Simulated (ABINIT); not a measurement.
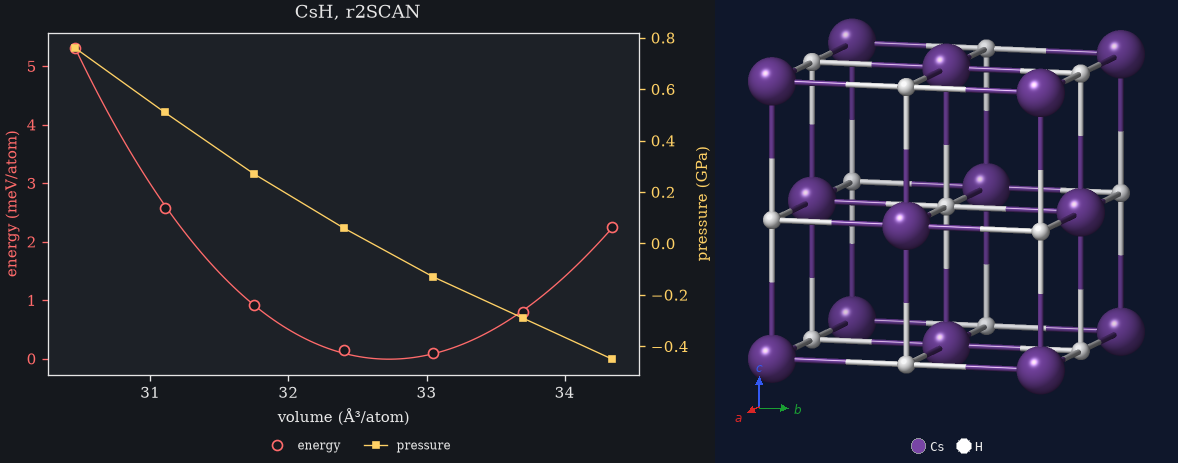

Energy and pressure against volume for CsH, space group Fm-3m (No. 225). The conventional cell is drawn beside the plot.

A third-order Birch–Murnaghan fit gives V0 = 32.73 Å³/atom, B0 = 9.7 GPa and B′ = 3.5. The energy is 5.31 meV/atom at volume 30.46 Å³/atom and 2.25 meV/atom at 34.34 Å³/atom; the lowest computed point is at volume 33.05 Å³/atom (0.09 meV/atom), and no other minimum shows. The pressure falls from 0.76 GPa at volume 30.46 Å³/atom to −0.45 GPa at 34.34 Å³/atom, and changes sign near 32.61 Å³/atom.

Calculation (ABINIT 10.8.3): plane-wave DFT, no spin polarisation; energies at scaled volumes of the given cell, shape and fractions fixed, counted from the fit's minimum, third-order Birch-Murnaghan fit. Level: r2SCAN.

- k mesh: 7×7×7
- occupations: Fermi–Dirac
- smearing width: 0.05 eV
- potentials: JTH PAW PBE v2.0
- wave cutoff: 816.3 eV
- program settings: ecut fine grid 1414.99 eV

Cell as given: a = 4.509 Å, b = 4.509 Å, c = 4.509 Å, α = 60.00°, β = 60.00°, γ = 60.00°; 2 atoms.

Note: pressures at fixed basis lie under the slope of the energies.

The r2SCAN equation of state behind this (2 atoms in its input) needed 2.7 min on 4 MPI ranks of Arm Neoverse V2. The command was `mpirun --bind-to none -np 4 abinit run.abi > log 2>&1`. The host was shared with other jobs, which can slow a run.
